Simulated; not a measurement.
# A two-dimensional sheet of SnSe₂: a line through a two-coordinate scan, part 2 of 2

One line of a two-coordinate grid on a two-dimensional sheet of SnSe₂ (3 atoms in the cell): thickness: height of Se3 above Se1, all heights scaled alike is varied, at lattice constant a of the sheet (both vectors scaled alike) = 3.978 Å.

DFT PBE+D3(BJ), scalar-relativistic, plane waves, PAW. Earlier steps stand in the parts before.

### 6 Point (3.978 Å, 3.201 Å)

The COD entry's cell or inner coordinates are ideal or old and differ from later refinements, so a difference from it is no clean test against experiment.

File input.yaml:

```yaml
crystal:
  lattice:
    - [3.978, 0.0, 0.0]
    - [-1.989, 3.4450490562, 0.0]
    - [0.0, 0.0, 32.3737046298]
  atoms:
    - { symbol: Se, position: [0.6666666667, 0.3333333333, 0.4505617285] }
    - { symbol: Sn, position: [0.0, 0.0, 0.5] }
    - { symbol: Se, position: [0.3333333333, 0.6666666667, 0.5494382715] }
  periodic: [true, true, false]
basis:
  ecutwfc: 420
kpoints:
  mp_grid: { grid: [9, 9, 1] }
hamiltonian:
  xc: pbe
  dispersion: d3bj
scf:
  occupations: { method: gaussian, width: 0.02 }
output:
  forces: true
  stress: true
  eigenvalues: true
```

Command:

```
dft run input.yaml --threads 1 --pin off --max-ram 3072MiB --backend cpu --events-out ev --progress --plain --runs-dir out
```

Log:

```text
Warning: RAYON_NUM_THREADS=1 ignored (pool sized by the plan → 1); use --threads N
Engine: dft, aarch64-unknown-linux-gnu
Pseudopotentials: kind: paw
Pseudopotential: Se, paw, valence charge 16, recommended cutoff 420 eV (normal), Se.paw
Pseudopotential: Sn, paw, valence charge 14, recommended cutoff 420 eV (normal), Sn.paw
Functional definition: PBE
  parameter kappa = 0.804
  parameter beta = 0.06672455060314922
  exchange = pbe_x(kappa = kappa, mu = beta*pi^2/3)
  correlation = pbe_c(beta = beta)
Crystal: 3 atoms, lattice volume = 443.662 Å³
Basis set: ecut = 420 eV, 8773 PW (Γ), exchange–correlation on 54×54×450 points (8 copies of the dense FFT grid, shifted against one another)
Bands: 28, of which v1, the nominal top of the filled ones, is band 23 counted from 1 (22 counted from 0)
Symmetry: 12 space group operations
Space group: P-3m1 (ITA 164), of the structure as read, at distance tolerance 7.6e-5 Å
k-points: 12 of 81
Non-local potential: Se, projectors of the file, l = 0: 2, l = 1: 2, l = 2: 3, l = 3: 1
Non-local potential: Sn, projectors of the file, l = 0: 2, l = 1: 2, l = 2: 2, l = 3: 2
PAW form: soft (Blöchl's): semilocal exchange-correlation on the pseudo side does not see the compensation charge
PAW one-centre angular grid: Se, 590 points (default); XC on 64 Gauss nodes
PAW one-centre angular grid: Sn, 590 points (default); XC on 64 Gauss nodes
Initial density: superposition of atomic densities (neutral atoms: chi_scale 0, normalization atom), corrected by the library's trained network
Initial wavefunctions: pseudopotential atomic-orbital guess
Functional: x = pbe(κ = 0.804, μ = 0.2195149727645171), c = pbe(β = 0.06672455060314922)
SCF iter   1: F=—  HF=-16964.025482 eV  |F-HF|=—  |Δ(HF+E_count)|=         —  Δρ=6.77e-4  dr2=5.14e-3  ethr=1.77e-3  ⟨swp⟩=15.9  Hψ=2302  notcnv=0
preconditioner: auto → Resta (q_TF=auto, 1.870 Å⁻¹)  ε∞=1.6  [insulator: Δε(μ)=0.836 eV  Ē_g=9.278 eV  σ=0.020 eV  W_gap=1.00  n_scr=48 (ndim 8)  ℏωp=7.1 eV  f_vac=0.788  D(μ)=0.00/eV (n_scr^D=0)  ε∞_Penn≈1.6  vacuum switching on, ρ_ref=6.2e-3 e/Å³]
SCF iter   2: F=—  HF=-16964.023067 eV  |F-HF|=—  |Δ(HF+E_count)|=   2.41e-3  Δρ=3.54e-4  dr2=1.05e-3  ethr=1.12e-5  ⟨swp⟩=4.2  Hψ=992  notcnv=0  defer=12
SCF iter   3: F=—  HF=-16964.023145 eV  |F-HF|=—  |Δ(HF+E_count)|=   7.82e-5  Δρ=1.84e-4  dr2=1.06e-4  ethr=2.28e-6  ⟨swp⟩=2.2  Hψ=441  notcnv=0  defer=12
SCF iter   4: F=—  HF=-16964.023499 eV  |F-HF|=—  |Δ(HF+E_count)|=   3.54e-4  Δρ=7.26e-5  dr2=2.03e-5  ethr=2.30e-7  ⟨swp⟩=3.0  Hψ=596  notcnv=0  defer=12
SCF iter   5: F=—  HF=-16964.023513 eV  |F-HF|=—  |Δ(HF+E_count)|=   1.38e-5  Δρ=2.85e-5  dr2=2.95e-6  ethr=4.41e-8  ⟨swp⟩=2.4  Hψ=487  notcnv=0  defer=12
SCF iter   6: F=—  HF=-16964.023514 eV  |F-HF|=—  |Δ(HF+E_count)|=   9.80e-7  Δρ=5.22e-6  dr2=1.22e-7  ethr=6.41e-9  ⟨swp⟩=4.0  Hψ=790  notcnv=0  defer=12
SCF iter   7: F=-16964.023514 eV  HF=-16964.023514 eV  |F-HF|=3.60e-8  |Δ(HF+E_count)|=   2.06e-8  Δρ=9.06e-7  dr2=4.47e-9  ethr=2.17e-10  ⟨swp⟩=16.2  Hψ=1788  notcnv=0
SCF 1 converged in 7 iterations: F = -16964.023514 eV  dr2 = 4.47e-9
SCF converged after 7 iterations
Free energy (F): -16964.023514 eV
Harris-Foulkes:  -16964.023514 eV  (|F-HF|=3.60e-8)
Internal energy: -16964.023514 eV  (E = F + TS)
E sigma→0 (E₀):  -16964.023514 eV
Fermi energy:    -5.787263 eV
--- Per-component energies (eV) ---
  E_band       = -1500.159540
  E_kinetic    = 420.458519
  E_local      = -96226.198234  (includes V_loc(G=0)·N_el)
  E_nonlocal   = -1222.366173
  E_hartree    = 47870.605053
  E_xc         = -587.680030
  E_vxc        = -288.342863  (∫ρ·V_xc dr)
  E_paw        = -7963.617516  (= ΣΔE_a)
  E_vpaw       = 75.085038  (= ΣTr[D̂ρ^β])
  E_aug_tail   = -0.001182  (compensation charges beyond the density's cutoff)
  E_ewald      = 40745.471919
  E_disp       = -0.695868  (pairwise vdW)
  E_smearing   = -0.000000  (= −TS)
  E_closure    = -0.000000  (closes the sum)
  Σ components = -16964.023514   (vs F -16964.023514, Δ=0.00e0)
--- Forces (eV/Å), atoms counted from 1 ---
  atom   1  Se     0.00000000    -0.00000000     0.39839741
  atom   2  Sn    -0.00000000    -0.00000000     0.00000000
  atom   3  Se    -0.00000000     0.00000000    -0.39839741
  max |Σ_I F_I| component: 5.55e-17 eV/Å
--- 2D stress c σ (N/m, compression-positive) ---
       -3.153097       0.000000       0.000000
        0.000000      -3.153097       0.000000
        0.000000       0.000000       0.000000
  P = ½ c Tr σ = -3.1531 N/m
--- Band table (eV; the first three rows and the last of 12) ---
  k-point 0: bands = ["-52.7457", "-52.7457", "-52.7457", "-52.7457", "-52.7064", "-52.7064", "-52.7062", "-52.7062", "-52.6924", "-52.6923", "-27.2102", "-27.2102", "-27.1912", "-27.1829", "-27.1829", "-19.0831", "-17.9597", "-11.5478", "-6.9562", "-6.6470", "-6.6470", "-6.2941", "-6.2941", "-4.9399", "-3.2989", "-1.7762", "-1.7762", "-0.4197"]
  k-point 1: bands = ["-52.7457", "-52.7457", "-52.7457", "-52.7457", "-52.7064", "-52.7064", "-52.7062", "-52.7062", "-52.6923", "-52.6923", "-27.2131", "-27.2072", "-27.1892", "-27.1847", "-27.1827", "-18.9849", "-17.8987", "-11.6042", "-7.4979", "-6.9766", "-6.9296", "-6.7775", "-6.2043", "-4.4320", "-2.7165", "-1.8794", "-1.5351", "-0.2776"]
  k-point 2: bands = ["-52.7457", "-52.7457", "-52.7456", "-52.7456", "-52.7064", "-52.7064", "-52.7062", "-52.7062", "-52.6923", "-52.6922", "-27.2219", "-27.2011", "-27.1899", "-27.1822", "-27.1808", "-18.7068", "-17.7450", "-11.8481", "-8.6569", "-7.6183", "-7.4931", "-6.7805", "-6.2353", "-4.4081", "-2.3622", "-1.0467 (-1.0467°)", "-1.0239", "-0.0356"]
  k-point 11: bands = ["-52.7456", "-52.7455", "-52.7455", "-52.7455", "-52.7065", "-52.7063", "-52.7063", "-52.7062", "-52.6922", "-52.6922", "-27.2192", "-27.2192", "-27.1819", "-27.1819", "-27.1719", "-17.5844", "-17.5844", "-12.9237", "-9.3785", "-9.3785", "-8.9948", "-6.7861", "-6.7861", "-4.4614", "-0.9296", "-0.9296", "0.0942", "1.7453"]
  ° read free of the cell's end (the report's vacuum.weakly_bound_levels)
```

Wall time 7.8 s (1 thread of Arm Neoverse V2, shared host); peak memory 0.58 GiB.

Read from this run: gap on the mesh 0.83 eV; ionisation potential 6.20 eV; electron affinity 5.37 eV.

### 7 Grid point (3.978 Å, 3.367 Å)

input.yaml: that of step 6 with these lines changed.

```diff
@@ -6,5 +6,5 @@
   atoms:
-    - { symbol: Se, position: [0.6666666667, 0.3333333333, 0.4505617285] }
+    - { symbol: Se, position: [0.6666666667, 0.3333333333, 0.4479979193] }
     - { symbol: Sn, position: [0.0, 0.0, 0.5] }
-    - { symbol: Se, position: [0.3333333333, 0.6666666667, 0.5494382715] }
+    - { symbol: Se, position: [0.3333333333, 0.6666666667, 0.5520020807] }
   periodic: [true, true, false]
```

Command:

```
dft run input.yaml --threads 1 --pin off --max-ram 3072MiB --backend cpu --events-out ev --progress --plain --runs-dir out
```

Log, shortened:

```text
Warning: RAYON_NUM_THREADS=1 ignored (pool sized by the plan → 1); use --threads N
[...]
Pseudopotentials: kind: paw
Pseudopotential: Se, paw, valence charge 16, recommended cutoff 420 eV (normal), Se.paw
Pseudopotential: Sn, paw, valence charge 14, recommended cutoff 420 eV (normal), Sn.paw
Functional definition: PBE
[...]
Crystal: 3 atoms, lattice volume = 443.662 Å³
Basis set: ecut = 420 eV, 8773 PW (Γ), exchange–correlation on 54×54×450 points (8 copies of the dense FFT grid, shifted against one another)
Bands: 28, of which v1, the nominal top of the filled ones, is band 23 counted from 1 (22 counted from 0)
Symmetry: 12 space group operations
Space group: P-3m1 (ITA 164), of the structure as read, at distance tolerance 7.6e-5 Å
k-points: 12 of 81
[...]
SCF iter   1: F=—  HF=-16963.908375 eV  |F-HF|=—  |Δ(HF+E_count)|=         —  Δρ=7.44e-4  dr2=6.13e-3  ethr=1.77e-3  ⟨swp⟩=15.8  Hψ=2258  notcnv=0
[...]
SCF iter   7: F=-16963.906238 eV  HF=-16963.906238 eV  |F-HF|=5.46e-8  |Δ(HF+E_count)|=   2.10e-7  Δρ=2.25e-6  dr2=2.24e-8  ethr=2.17e-10  ⟨swp⟩=16.7  Hψ=1845  notcnv=0
[...]
SCF converged after 7 iterations
Free energy (F): -16963.906238 eV
[...]
E sigma→0 (E₀):  -16963.906238 eV
Fermi energy:    -5.740912 eV
[...]
--- Forces (eV/Å), atoms counted from 1 ---
  atom   1  Se     0.00000000    -0.00000000     1.00154441
  atom   2  Sn    -0.00000000     0.00000000     0.00000000
  atom   3  Se    -0.00000000     0.00000000    -1.00154441
[...]
--- 2D stress c σ (N/m, compression-positive) ---
       -3.820011      -0.000000       0.000000
        0.000000      -3.820011       0.000000
        0.000000       0.000000       0.000000
  P = ½ c Tr σ = -3.8200 N/m
--- Band table (eV; the first three rows and the last of 12) ---
[...]
  ° read free of the cell's end (the report's vacuum.weakly_bound_levels)
```

Run time: 7.9 s. Hardware: 1 thread of Arm Neoverse V2, shared host; peak memory 0.58 GiB.

From the log: gap on the mesh 0.61 eV (a mesh can miss band crossings, so it may be none).

### 8 What came out

This closing draws on all 2 parts.

```
thickness: height of Se3 above Se1, all heights scaled alike (Å)  step  energy (meV/atom)  slope (meV/atom per Å)  band gap on the k-mesh (eV)
                                                           2.951     3                 15                    −209                         1.11
                                                           3.034     4                2.9                     −92                         1.05
                                                           3.118     5                  0                      23                         0.95
                                                           3.201     6                  7                     133                         0.83
                                                           3.284     –                 22                     237                         0.72
                                                           3.367     7                 46                     334                         0.61
                                                           3.450     –                 77                     424                         0.49
```

Energies count from the lowest point of the line. Rows without a step come from runs not printed here or follow by symmetry. Slopes come from the forces (and the stress, where the cell changes), not from differences of energies.

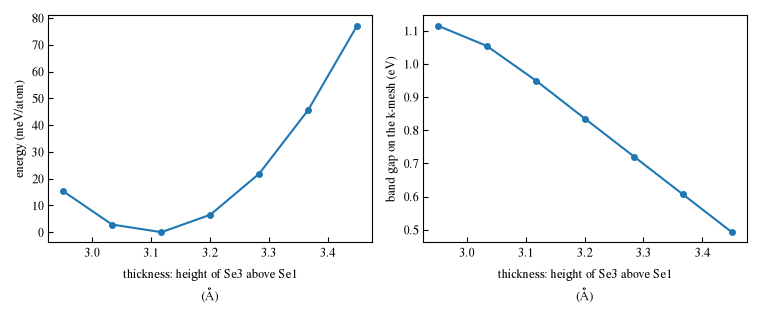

Energy and band gap on the k-mesh along the line.

**Reading.** Along the line the energy is lowest at 3.118 Å. Energies and slopes round the minimum, fitted together, put the minimum at 3.1008 Å, with a curvature of about 1400 meV/atom per Å². The highest point computed, at 3.450 Å, lies 77 meV/atom above the lowest. This is one cut through a surface in two coordinates; the map's lowest point lies off it.

The gaps are Kohn-Sham values of a semilocal functional, not quasiparticle or optical gaps. Such gaps usually fall short of the measured ones.
